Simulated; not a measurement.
**TiAu (Pm-3m): from the cell to its phonons**

Wanted: phonon frequencies of TiAu (Pm-3m) and what follows from them.

Calculated with an electronic-structure code; DFT PBEsol, scalar-relativistic, plane waves, PAW; PAW set soft_1.

### Step 1. Starting point

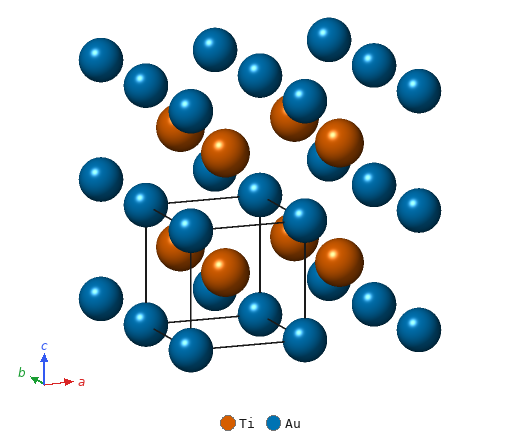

The cell as given, slightly off an axis (titanium orange, gold blue). 2×2×2 cells are drawn. Some periodic images of atoms are drawn too.

### Step 2. A magnetic order at the starting cell, 2 atoms

Phonons depend on the magnetic state, so simple orders are compared first, at the starting cell. This run starts ferromagnetic.

Input file input.yaml:

```yaml
crystal:
  lattice:
    - [3.254, 0.0, 0.0]
    - [0.0, 3.254, 0.0]
    - [0.0, 0.0, 3.254]
  atoms:
    - { symbol: Ti, position: [0.5, 0.5, 0.5], spin: 1.0 }
    - { symbol: Au, position: [0.0, 0.0, 0.0] }
kpoints:
  mp_grid: { grid: [10, 10, 10] }
hamiltonian:
  xc: pbesol
  pseudopotentials: { kind: paw, paw: { folder: soft_1 }, xc_functional: pbe }
scf:
  occupations: { method: gaussian, width: 0.05 }
  max_iter: 100
output:
  forces: true
  stress: true
  eigenvalues: true
  populations: true
magnetization:
  spin_polarized: true
```

Started as:

```console
dft run input.yaml --threads 4 --pin off --max-ram 10240MiB --backend cpu --events-out ev --progress --plain --runs-dir out
```

Numbers of over 12 decimals in the logs are rounded to 6 here.

What it wrote:

```text
Engine: dft, x86_64-unknown-linux-gnu
Pseudopotentials: kind: paw
Pseudopotential: Ti, paw, valence charge 12, recommended cutoff 420 eV (normal), soft_1/Ti.paw
Pseudopotential: Au, paw, valence charge 19, recommended cutoff 420 eV (normal), soft_1/Au.paw
Functional definition: PBEsol
  exchange = pbesol_x
  correlation = pbesol_c
[...]
k-point 2 ↑: bands = [... 12 lower, 12.6408, 12.8761, 16.8303, 17.1844, 18.1993, 18.1993, 18.7791, 21.2156]
  k-point 55 ↓: bands = [... 12 lower, 13.8884, 15.2869, 15.2869, 15.2869, 19.4442, 19.5842, 19.5842, 24.7051]
--- Löwdin populations: 2 sites ---
  site symbol       q [e]    m [muB]
     0     Ti     11.8351     0.4610
     1     Au     18.7357     0.0163
  spilling = 0.013847 (of n_electrons = 31.000000)
[key lines of the parts left out:]
SCF converged after 13 iterations
Magnetization: 0.4987 μB (15.7494 up, 15.2506 down)
Free energy (F): -15483.413932 eV
Fermi energy:    17.101183 eV
P = ⅓ Tr σ = -4.5747 GPa (-45.747 kbar)
```

The job ended after 8 s (4 threads of Intel Xeon Platinum 8259CL at 2.50GHz (Skylake/Cascade Lake), shared host; peak memory 0.42 GiB).

This step gave:

| Property | Result |
| --- | --- |
| magnetization | 0.4987 μB |
| absolute magnetization | 0.5001 μB |
| site moments | 0.3672, 0.03630 μB |
| pressure | -4.575 GPa |
| volume per atom | 17.23 Å³ |
| gap on the k-mesh | 0 eV |

The cell carries a net spin moment of 0.50 μB and an absolute one of 0.50 μB.

### Step 3. A magnetic order at the starting cell, 4 atoms

Phonons depend on the magnetic state, so simple orders are compared first, at the starting cell. This run starts antiferromagnetic, q = (0.5, 0.5, 0.5).

System of this step: TiAu (Pm-3m). Symmetry: Pm-3m, No. 221, cubic system. The conventional cell has a = 3.254 Å, b = 3.254 Å, c = 3.254 Å, α = 90.00°, β = 90.00°, γ = 90.00°. Nearest to Ti lie 8 Au at 2.82 Å. Nearest to Au lie 8 Ti at 2.82 Å. Farther neighbours are not listed.

input.yaml, the sections that differ from step 2:

```yaml
crystal:
  lattice:
    - [3.254, 3.254, 0.0]
    - [3.254, 0.0, 3.254]
    - [3.254, 0.0, -3.254]
  atoms:
    - { symbol: Ti, position: [0.5, 0.25, 0.75], spin: 1.0 }
    - { symbol: Ti, position: [0.5, 0.75, 0.25], spin: -1.0 }
    - { symbol: Au, position: [0.0, 0.0, 0.0] }
    - { symbol: Au, position: [0.0, 0.5, 0.5] }
# kpoints, hamiltonian, scf, output, magnetization: as in step 2
```

What it wrote:

```text
[...]
Crystal: 4 atoms, lattice volume = 68.910 Å³
Basis set: ecut = 420 eV, 1363 PW (Γ), exchange–correlation on 64×64×64 points (8 copies of the dense FFT grid, shifted against one another)
Bands: 39, of which v1, the nominal top of the filled ones, is band 31 counted from 1 (30 counted from 0)
Symmetry: 48 space group operations
[...]
k-point 46 ↓: bands = [... 27 lower, 14.5730, 14.5944, 15.2309, 16.5508, 17.0469, 17.3931, 17.3961, 17.8524, ... 4 higher]
--- Löwdin populations: 4 sites ---
  site symbol       q [e]    m [muB]
     0     Ti     11.8267    -0.8698
     1     Ti     11.8267    -0.8698
     2     Au     18.7430    -0.0438
     3     Au     18.7430    -0.0438
  spilling = 0.013880 (of n_electrons = 62.000000)
[key lines of the parts left out:]
SCF converged after 2 iterations
Magnetization: -1.9100 μB (30.0450 up, 31.9550 down)
Free energy (F): -30966.838275 eV
Fermi energy:    17.093700 eV
P = ⅓ Tr σ = -3.7501 GPa (-37.501 kbar)
```

Run time: 56 s. Hardware: 4 threads; peak memory 1 GiB.

The cell carries a net spin moment of 1.91 μB and an absolute one of 1.91 μB.

### Step 4. A magnetic order at the starting cell, 4 atoms (run 2)

Phonons depend on the magnetic state, so simple orders are compared first, at the starting cell. This run starts antiferromagnetic, q = (0, 0, 0.5).

input.yaml, the sections that differ from step 3:

```yaml
crystal:
  lattice:
    - [3.254, 0.0, 0.0]
    - [0.0, 3.254, 0.0]
    - [0.0, 0.0, 6.508]
  atoms:
    - { symbol: Ti, position: [0.5, 0.5, 0.25], spin: 1.0 }
    - { symbol: Ti, position: [0.5, 0.5, 0.75], spin: -1.0 }
    - { symbol: Au, position: [0.0, 0.0, 0.0] }
    - { symbol: Au, position: [0.0, 0.0, 0.5] }
kpoints:
  mp_grid: { grid: [10, 10, 6] }
# hamiltonian, scf, output, magnetization: as in step 3
```

What it wrote:

```text
[...]
Crystal: 4 atoms, lattice volume = 68.910 Å³
Basis set: ecut = 420 eV, 1373 PW (Γ), exchange–correlation on 48×48×90 points (8 copies of the dense FFT grid, shifted against one another)
Bands: 39, of which v1, the nominal top of the filled ones, is band 31 counted from 1 (30 counted from 0)
Symmetry: 16 space group operations
[...]
k-point 83 ↓: bands = [... 27 lower, 15.2264, 15.7291, 15.7291, 15.8334, 15.8334, 18.2386, 18.6942, 18.9574, ... 4 higher]
--- Löwdin populations: 4 sites ---
  site symbol       q [e]    m [muB]
     0     Ti     11.8338     0.6109
     1     Ti     11.8338    -0.6109
     2     Au     18.7375     0.0000
     3     Au     18.7375     0.0000
  spilling = 0.013828 (of n_electrons = 62.000000)
[key lines of the parts left out:]
SCF converged after 14 iterations
Magnetization: 0.0000 μB (31.0000 up, 31.0000 down)
Free energy (F): -30966.836067 eV
Fermi energy:    17.098575 eV
P = ⅓ Tr σ = -4.5251 GPa (-45.251 kbar)
```

Wall time 19 s (4 threads); peak memory 0.7 GiB.

The cell carries a net spin moment of 0.00 μB and an absolute one of 1.20 μB, so the moments cancel.

### Step 5. The orders compared

An antiferromagnetic start is carried into the relaxation if it ends more than 3 meV per atom below the ferromagnetic start.

Numbers from this step:

* start carried on: ferromagnetic

Orders, by row:

```csv
starting order,atoms,energy from the first start (meV/atom),largest moment (μB),gap on mesh (eV),net moment of the cell (μB),order kept
ferromagnetic,2,0,0.37,0,0.5,yes
"antiferromagnetic, q = (0.5, 0.5, 0.5)",4,-2.7,0.68,0,-1.91,no
"antiferromagnetic, q = (0, 0, 0.5)",4,-2,0.47,0,0,yes
```

The start carried on is the ferromagnetic one.

### Step 6. Relaxation

Harmonic phonons are second derivatives at a point where the forces vanish, and they are wanted at zero stress, so atoms and cell are relaxed first.

System of this step: TiAu (Pm-3m). It takes space group Pm-3m (No. 221, cubic). Conventional cell: a = 3.254 Å, b = 3.254 Å, c = 3.254 Å, α = 90.00°, β = 90.00°, γ = 90.00°. Ti has 8 Au at 2.82 Å nearest. Au has 8 Ti at 2.82 Å nearest. Farther neighbours are not listed.

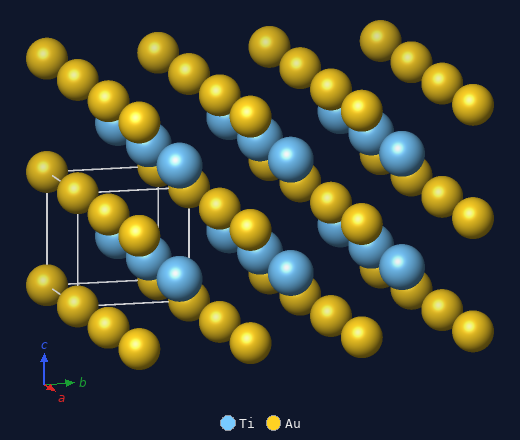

The cell of this step (titanium blue, gold yellow). 3×3×2 cells are drawn. Some periodic images of atoms are drawn too.

input.yaml, the sections that differ from step 4:

```yaml
crystal:
  lattice:
    - [3.254, 0.0, 0.0]
    - [0.0, 3.254, 0.0]
    - [0.0, 0.0, 3.254]
  atoms:
    - { symbol: Ti, position: [0.5, 0.5, 0.5], spin: 0.48 }
    - { symbol: Au, position: [0.0, 0.0, 0.0] }
kpoints:
  mp_grid: { grid: [14, 14, 14] }
scf:
  occupations: { method: gaussian, width: 0.1 }
relax:
  adjacent_minimum: "off"
  f_tol: 0.005
  max_steps: 80
  cell: { stress_tol: 0.05 }
# hamiltonian, output, magnetization: as in step 4
```

What it wrote:

```text
[...]
Crystal: 2 atoms, lattice volume = 34.455 Å³
Basis set: ecut = 420 eV, 691 PW (Γ), exchange–correlation on 48×48×48 points (8 copies of the dense FFT grid, shifted against one another)
Bands: 20, of which v1, the nominal top of the filled ones, is band 16 counted from 1 (15 counted from 0)
Symmetry: 48 space group operations
[...]
k-points: 120 of 2744
[...]
Starting moments: Σ|m| = 0.48 μB on 1 of 2 sites
[...]
SCF iter   1: F=—  HF=-15487.252261 eV  |F-HF|=—  |Δ(HF+E_count)|=         —  Δρ=1.19e-1 (↑1.17e-1 ↓1.19e-1)  dr2=3.21e1  dr2_m=3.77e-3  M=0.549 μB ∫|m|=0.553 μB  β_m=0.30  ethr=3.10e-3  ⟨swp⟩=4.3  Hψ=17587  notcnv=0
[...]
SCF iter  14: F=-15483.426937 eV  HF=-15483.426937 eV  |F-HF|=1.09e-11  |Δ(HF+E_count)|=  2.15e-10  Δρ=2.57e-7 (↑2.57e-7 ↓1.66e-7)  dr2=2.53e-11  dr2_m=1.12e-11  M=0.931 μB ∫|m|=0.933 μB  ethr=5.32e-12  ⟨swp⟩=1.2  Hψ=12929  notcnv=0
SCF 1 converged in 14 iterations: F = -15483.426937 eV  dr2 = 2.53e-11
[...]
relax step   1: F+E_penalty+E_count = -15483.42693722 eV  Δ(F+E_penalty+E_count) = +0.000e0 eV  max|allowed force component| = 3.077e-29 eV/Å  Δτ_max = 0.0000 Å  P = -3.899 GPa  Ω = 34.455 Å³  (14 SCF iters, dr2 threshold 1.00e-7 eV, accepted)
Crystal: 2 atoms, lattice volume = 32.107 Å³
Basis set: ecut = 420 eV, 619 PW (Γ), exchange–correlation on 48×48×48 points (8 copies of the dense FFT grid, shifted against one another)
[...]
SCF iter   9: F=-15483.411320 eV  HF=-15483.411320 eV  |F-HF|=2.81e-9  |Δ(HF+E_count)|=   3.78e-9  Δρ=1.58e-6 (↑1.58e-6 ↓1.09e-6)  dr2=3.11e-9  dr2_m=1.18e-10  M=0.595 μB ∫|m|=0.596 μB  ethr=3.07e-11  ⟨swp⟩=1.5  Hψ=13879  notcnv=0
SCF 2 converged in 9 iterations: F = -15483.411320 eV  dr2 = 3.11e-9
relax step   2: F+E_penalty+E_count = -15483.41132037 eV  Δ(F+E_penalty+E_count) = +1.562e-2 eV  max|allowed force component| = 1.683e-29 eV/Å  Δτ_max = 0.0000 Å  P = +6.849 GPa  Ω = 32.107 Å³  energy of the carried Pulay correction = +6.105e-4 eV  (9 SCF iters, dr2 threshold 2.00e-7 eV, rejected (line search))
Crystal: 2 atoms, lattice volume = 33.565 Å³
[...]
SCF iter  11: F=-15483.439014 eV  HF=-15483.439014 eV  |F-HF|=0.00e0  |Δ(HF+E_count)|=  1.64e-11  Δρ=1.57e-8 (↑1.57e-8 ↓8.51e-9)  dr2=1.85e-13  dr2_m=1.50e-14  M=0.838 μB ∫|m|=0.839 μB  ethr=1.00e-12  ⟨swp⟩=3.9  Hψ=18993  notcnv=0
SCF 3 converged in 11 iterations: F = -15483.439014 eV  dr2 = 1.85e-13
relax step   3: F+E_penalty+E_count = -15483.43901392 eV  Δ(F+E_penalty+E_count) = -1.208e-2 eV  max|allowed force component| = 1.972e-30 eV/Å  Δτ_max = 0.0000 Å  P = -0.299 GPa  Ω = 33.565 Å³  energy of the carried Pulay correction = +2.265e-4 eV  (11 SCF iters, accepted)
[...]
relax step   4: F+E_penalty+E_count = -15483.43909795 eV  Δ(F+E_penalty+E_count) = -8.403e-5 eV  max|allowed force component| = 7.954e-30 eV/Å  Δτ_max = 0.0000 Å  P = +0.009 GPa  Ω = 33.493 Å³  energy of the carried Pulay correction = +2.451e-4 eV  (8 SCF iters, dr2 threshold 2.00e-7 eV, accepted)
[...]
SCF iter   9: F=-15483.438828 eV  HF=-15483.438828 eV  |F-HF|=5.46e-12  |Δ(HF+E_count)|=  7.28e-12  Δρ=3.16e-8 (↑3.16e-8 ↓2.10e-8)  dr2=1.57e-12  dr2_m=1.87e-14  M=0.827 μB ∫|m|=0.828 μB  ethr=1.00e-12  ⟨swp⟩=3.6  Hψ=16990  notcnv=0
SCF 5 converged in 9 iterations: F = -15483.438828 eV  dr2 = 1.57e-12
relax step   5: F+E_penalty+E_count = -15483.43882836 eV  Δ(F+E_penalty+E_count) = +2.696e-4 eV  max|allowed force component| = 5.062e-30 eV/Å  Δτ_max = 0.0000 Å  P = +0.016 GPa  Ω = 33.493 Å³  stress off target by 1.55e-2 GPa  SCF on the basis re-selected at this cell (its energy is not comparable with the rows above)  (9 SCF iters)
basis re-selected at this cell: Δ(F+E_penalty+E_count) = +2.696e-4 eV, ΔP = +0.007 GPa vs the last step (what re-selecting the basis moved, of the pressure what is left beyond the Pulay correction that the steps carried, after the strain that the cell walked since its last selection, with what the two solves' SCF thresholds leave and, on support functions, any second-order correction that the steps lacked; it is no m [...]
SCF converged after 9 iterations
Magnetization: 0.8267 μB (15.9133 up, 15.0867 down)
Absolute magnetization: 0.8281 μB (∫|ρ↑−ρ↓|, with the PAW one-centre terms)
[...]
Per-site moments (μB) at R_I (Å): [(0.585684, 1.151521), (0.076817, 1.151521)]
Free energy (F): -15483.438828 eV
[...]
Internal energy: -15483.424548 eV  (E = F + TS)
E sigma→0 (E₀):  -15483.431688 eV
Entropy (-TS):   -0.014280 eV (-7.140 meV/atom)
Fermi energy:    17.720937 eV
[...]
--- Stress (GPa, compression-positive) ---
        0.015534       0.000000      -0.000000
        0.000000       0.015534      -0.000000
       -0.000000      -0.000000       0.015534
  P = ⅓ Tr σ = 0.0155 GPa (0.155 kbar)
--- Band table (eV; the first three rows and the last of 240) ---
  k-point 0 ↑: bands = [... 12 lower, 13.2868, 13.2868, 17.7297, 17.7297, 19.6160, 19.6160, 19.6160, 24.4579]
  k-point 1 ↑: bands = [... 12 lower, 13.2661, 13.3014, 17.6769, 17.7456, 19.4760, 19.4760, 19.5888, 23.9749]
  k-point 2 ↑: bands = [... 12 lower, 13.2087, 13.3428, 17.5268, 17.7714, 19.1357, 19.1357, 19.5120, 22.8782]
  k-point 119 ↓: bands = [... 12 lower, 14.4826, 15.8887, 15.8887, 15.8887, 20.2054, 20.4715, 20.4715, 25.5797]
--- Relaxed structure (4 steps of the walk, 3 accepted, 1 SCFs on fresh bases) ---
  F+E_penalty+E_count = -15483.43882836 eV   max|allowed force component| = 5.062e-30 eV/Å   (the final SCF, on the basis selected at the relaxed cell)
  cell:  # Å, volume = 33.4928 Å³
    - [3.223422, 0, 0]
    - [0, 3.223422, 0.0]
    - [0, 0.0, 3.223422]
  atoms:
    - { symbol: Ti, position: [0.5, 0.5, 0.5] }
    - { symbol: Au, position: [0, 0, 0] }
--- Löwdin populations: 2 sites ---
  site symbol       q [e]    m [muB]
     0     Ti     11.8497     0.7484
     1     Au     18.7201     0.0411
  spilling = 0.013879 (of n_electrons = 31.000000)
```

Run time: 28 s. Hardware: 4 threads; peak memory 0.49 GiB; 98 s of CPU time.

Relaxation path:

```csv
step,energy less that of the first step (eV),largest force component (eV/Å),pressure (GPa),volume (Å³)
1,0.0000,0.0000,-3.90,34.46
2,0.0156,0.0000,6.85,32.11
3,-0.0121,0.0000,-0.30,33.56
4,-0.0122,0.0000,0.01,33.49
5*,-0.0119,0.0000,0.02,33.49
```

Relaxation steps marked * repeat the geometry before them on a plane-wave basis chosen anew for their cell, so energy and pressure can jump there. Relaxation step 2 was tried and not accepted.

The run keeps the 48 symmetry operations that it works with, so distortions that break them were not tested.

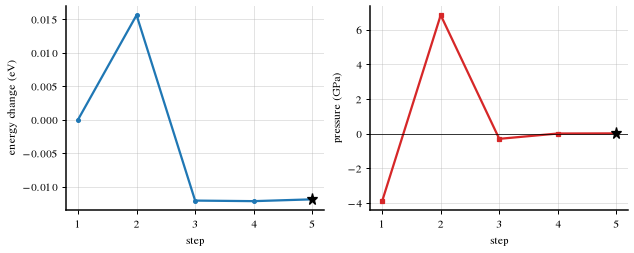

Energy and pressure along the relaxation. Stars mark steps on a basis chosen anew.

```csv
"conventional cell, symmetrised",before,after,change
a (Å),3.254,3.223,-0.9 %
b (Å),3.254,3.223,-0.9 %
c (Å),3.254,3.223,-0.9 %
volume (Å³/atom),17.23,16.75,-2.8 %
```

The relaxed structure:

```
Ti Au
1.0
     3.22342    0.00000    0.00000
     0.00000    3.22342    0.00000
     0.00000    0.00000    3.22342
Ti Au
1 1
Direct
  0.50000 0.50000 0.50000
  0.00000 0.00000 0.00000
```

This step gave:

```
magnetization          : 0.8267 μB
absolute magnetization : 0.8281 μB
site moments           : 0.5857, 0.07682 μB
pressure               : 0.01553 GPa
volume per atom        : 16.75 Å³
```

In this step the volume went from 17.23 to 16.75 Å³/atom.

### Step 7. Relaxing to small forces for the phonons

Phonons need a cell at rest on their own settings, so the relaxation is repeated with tight tolerances on forces and stress on the k mesh and occupations of the first response run.

Input file input.yaml:

```yaml
crystal:
  lattice:
    - [3.2234221652, 0.0, 0.0]
    - [0.0, 3.2234221652, 0.0]
    - [0.0, 0.0, 3.2234221652]
  atoms:
    - { symbol: Ti, position: [0.5, 0.5, 0.5], spin: 0.64 }
    - { symbol: Au, position: [0.0, 0.0, 0.0] }
kpoints:
  mp_grid: { grid: [16, 16, 16] }
hamiltonian:
  xc: pbesol
  pseudopotentials: { kind: paw, paw: { folder: soft_1 }, xc_functional: pbe }
scf:
  occupations: { method: gaussian, width: 0.15 }
output:
  forces: true
  stress: true
  eigenvalues: true
  populations: true
  write_density: true
  write_potential: true
  elf: true
  volumetric_format: npy
magnetization:
  spin_polarized: true
relax:
  adjacent_minimum: "off"
  f_tol: 0.001
  max_steps: 60
  cell: { stress_tol: 0.01 }
```

What it wrote:

```text
[...]
Crystal: 2 atoms, lattice volume = 33.493 Å³
Basis set: ecut = 420 eV, 691 PW (Γ), exchange–correlation on 48×48×48 points (8 copies of the dense FFT grid, shifted against one another)
Bands: 20, of which v1, the nominal top of the filled ones, is band 16 counted from 1 (15 counted from 0)
Symmetry: 48 space group operations
[...]
cell:  # Å, volume = 33.4545 Å³
    - [3.222192, 0, 0.0]
    - [0, 3.222192, 0]
    - [0.0, 0, 3.222192]
  atoms:
    - { symbol: Ti, position: [0.500000, 0.500000, 0.500000] }
    - { symbol: Au, position: [0, 0, 0] }
--- Löwdin populations: 2 sites ---
  site symbol       q [e]    m [muB]
     0     Ti     11.8533     0.6080
     1     Au     18.7186     0.0294
  spilling = 0.013810 (of n_electrons = 31.000000)
[key lines of the parts left out:]
SCF converged after 7 iterations
Magnetization: 0.6675 μB (15.8337 up, 15.1663 down)
Free energy (F): -15483.447733 eV
Fermi energy:    17.746605 eV
P = ⅓ Tr σ = -0.0002 GPa (-0.002 kbar)
```

The job ended after 30 s (4 threads; peak memory 0.55 GiB).

Little changed from the start: no atom moved by 0.005 Å and no cell edge by 0.1 %.

This step gave:

```yaml
magnetization: 0.6675 μB
absolute_magnetization: 0.6687 μB
site_moments: 0.4786, 0.05782 μB
pressure: -2.26e-4 GPa
volume_per_atom: 16.73 Å³
```

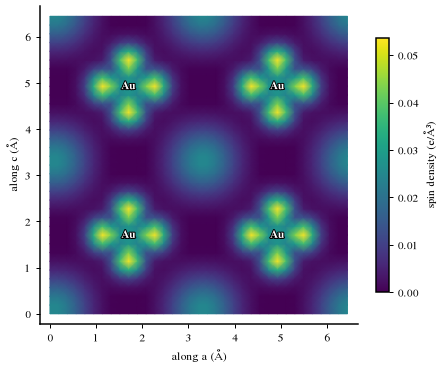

Spin density in the ac plane at fractional y = 0.000, with atoms of Au within 0.2 Å of it. The map starts off the cell's origin, so that atoms lie inside it.

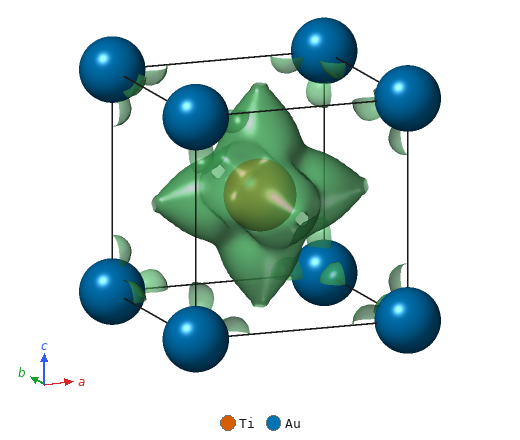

Surface of spin density = 0.025 e/Å³, which holds about 70 % of the integral of its size.

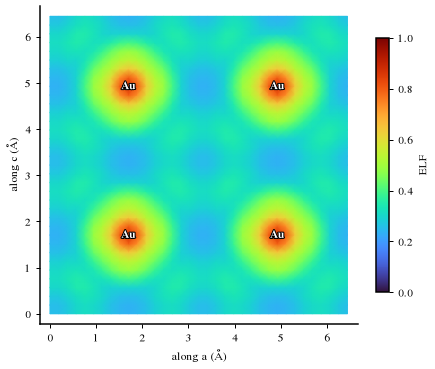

ELF in the ac plane at fractional y = 0.000, with atoms of Au within 0.2 Å of it. It is the smooth field of the valence electrons, not physical close to the nuclei. The map starts off the cell's origin, so that atoms lie inside it.

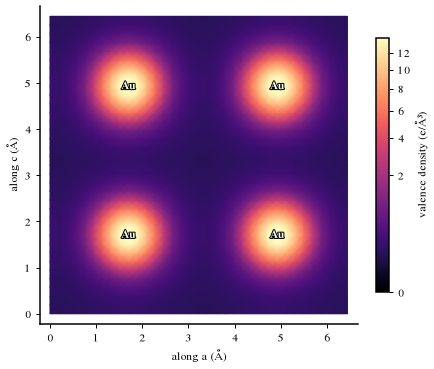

Valence density in the ac plane at fractional y = 0.000, with atoms of Au within 0.2 Å of it. It is the smooth field of the valence electrons, not physical close to the nuclei. The map starts off the cell's origin, so that atoms lie inside it. The colour scale is stretched toward low values.

The forces vanish by symmetry and the pressure is 0.000 GPa, within the tolerances set. The cell now holds 16.73 Å³/atom.

(Part 1 of 2 ends here.)

[Logs are printed without paths, hosts, clocks, repeated set-up lines and the standing remarks that a program may print on its own settings, such as how far it seeks lower states.]

[Hosts, paths, dates, database ids (printed as entryN), source tags and the programs' standing remarks are cut or masked in the printed files.]
